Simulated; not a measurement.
# Dimethyl sulfoxide (C2H6OS): a spread of methods and bases, part 2 of 2

Gaussian basis; the settings change from run to run. Earlier steps stand in the parts before.

### 7 revPBE0/aug-cc-pVDZ

Set apart from the defaults: density fitting with cc-pVTZ-jkfit, D3(BJ) with three-body dispersion, the search for lower states set to full.

in.yaml reads:

```yaml
crystal:
  periodic: [false, false, false]
  atoms:
    - {symbol: C, position_ang: [-0.530252, 1.019855, -0.710073]}
    - {symbol: S, position_ang: [0.381597, -0.527242, -0.813234]}
    - {symbol: C, position_ang: [0.692755, -0.693378, 0.950616]}
    - {symbol: O, position_ang: [-0.599300, -1.576923, -1.173639]}
    - {symbol: H, position_ang: [-0.864462, 1.254905, -1.720451]}
    - {symbol: H, position_ang: [-1.393316, 0.883025, -0.056093]}
    - {symbol: H, position_ang: [0.122321, 1.813715, -0.342473]}
    - {symbol: H, position_ang: [-0.260533, -0.704493, 1.482032]}
    - {symbol: H, position_ang: [1.328336, 0.123921, 1.295945]}
    - {symbol: H, position_ang: [1.206053, -1.644583, 1.090369]}
basis:
  gaussian: {orbitals: aug-cc-pVDZ, fitting: {mean_field: cc-pVTZ-jkfit}}
hamiltonian: {xc: {name: revPBE0}, dispersion: d3bjatm}
scf: {lower_state_search: full}
output: {forces: true}
```

On the command line:

```console
$ dft run in.yaml --threads 4 --pin off --events-out ev --progress --plain --max-ram 10444MiB
```

Standard output, cut to the lines that bear on the results:

```text
Functional definition: revPBE0
  name "revPBE0"
  cite "Zhang & Yang, Phys. Rev. Lett. 80, 890 (1998) doi:10.1103/PhysRevLett.80.890"
  cite "Adamo & Barone, J. Chem. Phys. 110, 6158 (1999) doi:10.1063/1.478522"
  cite "Perdew, Burke & Ernzerhof, Phys. Rev. Lett. 77, 3865 (1996) doi:10.1103/PhysRevLett.77.3865"
[...]
538 factors; integrals over basis functions are off by at most 2.6e-1 eV
[...]
mean field -15050.01719852 eV, -553.0779307775 hartree, gradient 2.4e-5 eV, S^2 0.000000; 0 other end points of the search recorded, 0 dependent functions left out
[...]
reference -15050.01726483 eV, -553.0779332145 hartree; 21, 21 occupied and 129, 129 virtual orbitals, 538 factors
Total energy: -15050.46792805 eV, -553.0944947823 hartree
Atom 0 at    -0.530252     1.019855    -0.710073 Å, force    -0.165490     0.289010    -0.012077 eV/Å
Atom 1 at     0.381597    -0.527242    -0.813234 Å, force     1.906335     1.537332     0.182068 eV/Å
Atom 2 at     0.692755    -0.693378     0.950616 Å, force     0.078878    -0.052719     0.319419 eV/Å
Atom 3 at    -0.599300    -1.576923    -1.173639 Å, force    -1.766825    -1.909733    -0.669082 eV/Å
Atom 4 at    -0.864462     1.254905    -1.720451 Å, force    -0.064313     0.045631    -0.198406 eV/Å
Atom 5 at    -1.393316     0.883025    -0.056093 Å, force    -0.165107    -0.036058     0.128504 eV/Å
Atom 6 at     0.122321     1.813715    -0.342473 Å, force     0.141466     0.144685     0.076089 eV/Å
Atom 7 at    -0.260533    -0.704493     1.482032 Å, force    -0.190070    -0.001135     0.094810 eV/Å
Atom 8 at     1.328336     0.123921     1.295945 Å, force     0.123844     0.169288     0.052422 eV/Å
Atom 9 at     1.206053    -1.644583     1.090369 Å, force     0.101281    -0.186301     0.026253 eV/Å
Dipole moment:     0.276169     0.647985     0.465052 e Å
```

It took 1.4 s on 4 threads of Arm Neoverse V1, shared host.

Largest force 2.686 eV/Å, dipole 4.05 D.

### 8 wB97X-V/6-31++G**

This run has a grid of angular degree 23, high accuracy.

in.yaml, as its differences from that of step 7:

```diff
@@ -14,5 +14,5 @@
 basis:
-  gaussian: {orbitals: aug-cc-pVDZ, fitting: {mean_field: cc-pVTZ-jkfit}}
-hamiltonian: {xc: {name: revPBE0}, dispersion: d3bjatm}
-scf: {lower_state_search: full}
+  gaussian: {orbitals: "6-31++G**", final_grid: {core_spheres: 8, valence_spheres: 7, degree: 23}}
+hamiltonian: {xc: {name: wB97X-V}}
+accuracy: high
 output: {forces: true}
```

Same command.

Standard output, cut to the lines that bear on the results:

```text
Functional definition: wB97X-V
  name "wB97X-V"
  cite "Mardirossian & Head-Gordon, Phys. Chem. Chem. Phys. 16, 9904 (2014) doi:10.1039/C3CP54374A"
  cite "Becke, J. Chem. Phys. 107, 8554 (1997) doi:10.1063/1.475007"
  cite "Vydrov & Van Voorhis, J. Chem. Phys. 133, 244103 (2010) doi:10.1063/1.3521275"
[...]
      + integral(e_c_pw_opposite_spin*poly(b97_u_opposite, cos0, cos1)) + vv10(b, c)
2551 factors; integrals over basis functions are off by at most 3.7e-9 eV
476 factors; integrals over basis functions are off by at most 2.2e-9 eV
[...]
mean field -15049.93171493 eV, -553.0747893137 hartree, gradient 1.2e-8 eV, S^2 0.000000; 0 other end points of the search recorded, 0 dependent functions left out
[...]
reference -15049.93171462 eV, -553.0747893020 hartree; 21, 21 occupied and 95, 95 virtual orbitals, 2551 factors
Total energy: -15049.93171462 eV, -553.0747893020 hartree
Atom 0 at    -0.530252     1.019855    -0.710073 Å, force    -0.006890     0.079985    -0.035408 eV/Å
Atom 1 at     0.381597    -0.527242    -0.813234 Å, force     1.085407     0.923980     0.154013 eV/Å
Atom 2 at     0.692755    -0.693378     0.950616 Å, force     0.062799    -0.017035     0.058957 eV/Å
Atom 3 at    -0.599300    -1.576923    -1.173639 Å, force    -1.038494    -1.137312    -0.408725 eV/Å
Atom 4 at    -0.864462     1.254905    -1.720451 Å, force    -0.073282     0.067871    -0.093272 eV/Å
Atom 5 at    -1.393316     0.883025    -0.056093 Å, force    -0.116021     0.004735     0.059856 eV/Å
Atom 6 at     0.122321     1.813715    -0.342473 Å, force     0.059224     0.112830     0.042063 eV/Å
Atom 7 at    -0.260533    -0.704493     1.482032 Å, force    -0.098824    -0.019331     0.083424 eV/Å
Atom 8 at     1.328336     0.123921     1.295945 Å, force     0.076530     0.088544     0.065714 eV/Å
Atom 9 at     1.206053    -1.644583     1.090369 Å, force     0.049552    -0.104266     0.073379 eV/Å
Dipole moment:     0.323904     0.703007     0.486655 e Å
```

Wall time 21 s (4 threads of Arm Neoverse V1, shared host); peak memory 0.53 GiB.

Largest force 1.593 eV/Å, dipole 4.39 D.

### 9 RPA/def2-TZVP

Set apart from the defaults: charge -1, multiplicity 2, the search for lower states set to full.

in.yaml, as its differences from that of step 8:

```diff
@@ -14,5 +14,7 @@
 basis:
-  gaussian: {orbitals: "6-31++G**", final_grid: {core_spheres: 8, valence_spheres: 7, degree: 23}}
-hamiltonian: {xc: {name: wB97X-V}}
-accuracy: high
-output: {forces: true}
+  gaussian: {orbitals: def2-TZVP}
+total_charge: -1
+magnetization: {spin_polarized: true, initial_magnetization: 1}
+hamiltonian: {xc: {name: HSE06}}
+correlation: {method: rpa}
+scf: {lower_state_search: full}
```

Launched as before.

Standard output, cut to the lines that bear on the results:

```text
Functional definition: HSE06
  name "HSE06"
  cite "Heyd, Scuseria & Ernzerhof, J. Chem. Phys. 118, 8207 (2003) doi:10.1063/1.1564060"
  cite "Krukau, Vydrov, Izmaylov & Scuseria, J. Chem. Phys. 125, 224106 (2006) doi:10.1063/1.2404663"
  cite "Heyd & Scuseria, J. Chem. Phys. 120, 7274 (2004) doi:10.1063/1.1668634"
  cite "Ernzerhof & Perdew, J. Chem. Phys. 109, 3313 (1998) doi:10.1063/1.476928"
  cite "Perdew, Burke & Ernzerhof, Phys. Rev. Lett. 77, 3865 (1996) doi:10.1103/PhysRevLett.77.3865"
  parent pbe
[...]
  # The whole range is PBE's own exchange, as in plane waves. The composition of these papers is wPBEh.
[...]
1123 factors; integrals over basis functions are off by at most 1.3e-3 eV
80 factors; integrals over basis functions are off by at most 4.0e-7 eV
[...]
a density is far from that of the atoms, so the factors are made again for it
1155 factors; integrals over basis functions are off by at most 1.3e-3 eV
80 factors; integrals over basis functions are off by at most 3.8e-7 eV
[...]
mean field -15044.22431661 eV, -552.8650462938 hartree, gradient 2.6e-6 eV, S^2 0.750930; 13 other end points of the search recorded, 0 dependent functions left out
8 core orbitals not correlated: weight in the atoms' cores, before any rotation towards them, 1.000 or more for the frozen orbitals, at most 0.000 for the correlated occupied ones
reference -15007.12860209 eV, -551.5018039296 hartree; 14, 13 occupied and 144, 145 virtual orbitals, 1155 factors
Total energy: -15039.38471512 eV, -552.6871942197 hartree
```

Wall time 41 s (4 threads of Arm Neoverse V1, shared host); peak memory 0.58 GiB.

⟨S²⟩ 0.751.

### 10 wPBEh/def2-TZVPD

Options: atoms shaken by 0.08 Å.

in.yaml reads:

```yaml
crystal:
  periodic: [false, false, false]
  atoms:
    - {symbol: C, position_ang: [-0.452853, 1.074370, -0.747628]}
    - {symbol: S, position_ang: [0.493329, -0.432225, -0.870895]}
    - {symbol: C, position_ang: [0.655470, -0.816968, 1.017223]}
    - {symbol: O, position_ang: [-0.605930, -1.518991, -1.114793]}
    - {symbol: H, position_ang: [-0.905073, 1.192180, -1.703859]}
    - {symbol: H, position_ang: [-1.466373, 0.833166, 0.059361]}
    - {symbol: H, position_ang: [0.152865, 1.721182, -0.302215]}
    - {symbol: H, position_ang: [-0.331304, -0.776068, 1.490682]}
    - {symbol: H, position_ang: [1.230466, 0.112780, 1.377686]}
    - {symbol: H, position_ang: [1.166679, -1.637958, 1.238568]}
basis:
  gaussian: {orbitals: def2-TZVPD}
hamiltonian: {xc: {name: wPBEh}}
```

The command is unchanged.

Standard output, cut to the lines that bear on the results:

```text
Functional definition: wPBEh
  name "wPBEh"
  cite "Heyd, Scuseria & Ernzerhof, J. Chem. Phys. 118, 8207 (2003) doi:10.1063/1.1564060"
  cite "Krukau, Vydrov, Izmaylov & Scuseria, J. Chem. Phys. 125, 224106 (2006) doi:10.1063/1.2404663"
  cite "Heyd & Scuseria, J. Chem. Phys. 120, 7274 (2004) doi:10.1063/1.1668634"
  cite "Ernzerhof & Perdew, J. Chem. Phys. 109, 3313 (1998) doi:10.1063/1.476928"
  cite "Perdew, Burke & Ernzerhof, Phys. Rev. Lett. 77, 3865 (1996) doi:10.1103/PhysRevLett.77.3865"
  parent pbe
[...]
1153 factors; their error is unknown
163 factors; integrals over basis functions are off by at most 8.5e-7 eV
[...]
mean field -15046.19523263 eV, -552.9374761218 hartree, gradient 4.6e-5 eV, S^2 0.000000; 0 other end points of the search recorded, 0 dependent functions left out
reference -15046.19528558 eV, -552.9374780676 hartree; 21, 21 occupied and 193, 193 virtual orbitals, 1153 factors
Total energy: -15046.19528558 eV, -552.9374780676 hartree
```

It took 2.4 s on 4 threads of Arm Neoverse V1, shared host; peak memory 0.4 GiB.

### 11 The runs in one table

```
              level  charge  multiplicity               geometry  functions  energy (eV)   time
   B3LYP5/def2-TZVP       0             3                relaxed        166   -15046.856   10 s
     B3LYP5/cc-pVTZ       0             1                relaxed        208   -15051.768  1.5 s
   B3LYP/def2-mTZVP       0             1  relaxed, point charge        102   -15055.390  3.5 s
wB97X-V/aug-cc-pVTZ       0             1                relaxed        326   -15052.569   13 s
  r2SCAN0/def2-TZVP       0             1                 shaken        166   -15048.203  3.4 s
revPBE0/aug-cc-pVDZ       0             1                relaxed        150   -15050.468  1.4 s
  wB97X-V/6-31++G**       0             1                relaxed        116   -15049.932   21 s
      RPA/def2-TZVP      -1             2                relaxed        166   -15039.385   41 s
   wPBEh/def2-TZVPD       0             1                 shaken        214   -15046.195  2.4 s
```

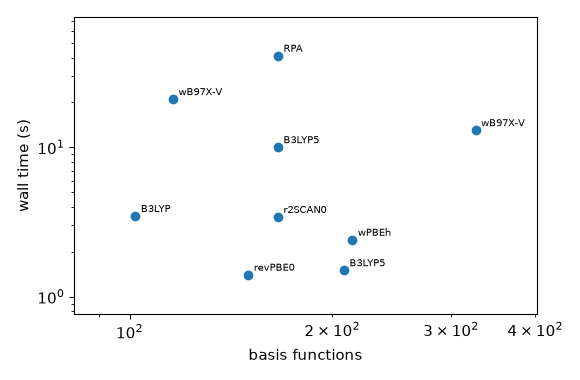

Wall time against the number of basis functions (shared host).

### 12 Summary of results

What follows sums up all 2 parts.

| quantity | value |
| --- | --- |
| runs | 9 |
| quickest | revPBE0/aug-cc-pVDZ, 1.4 s |
| slowest | RPA/def2-TZVP, 41 s |
| spread of total energies, same state and geometry | 2.6 eV |
| dipole, same state and geometry | 4.05 to 4.39 D |

In words: RPA/def2-TZVP took 29 times as long as revPBE0/aug-cc-pVDZ. The jobs differ in tasks and options as well as level. The totals spread over 3 eV; they can't be compared across methods or bases. At the PBE0-D4/def2-TZVP geometry and in the same state, runs without warnings or point charges leave forces up to 2.69 eV/Å (revPBE0/aug-cc-pVDZ). At that geometry and state the dipole changes by 8 % between the lowest and highest value.
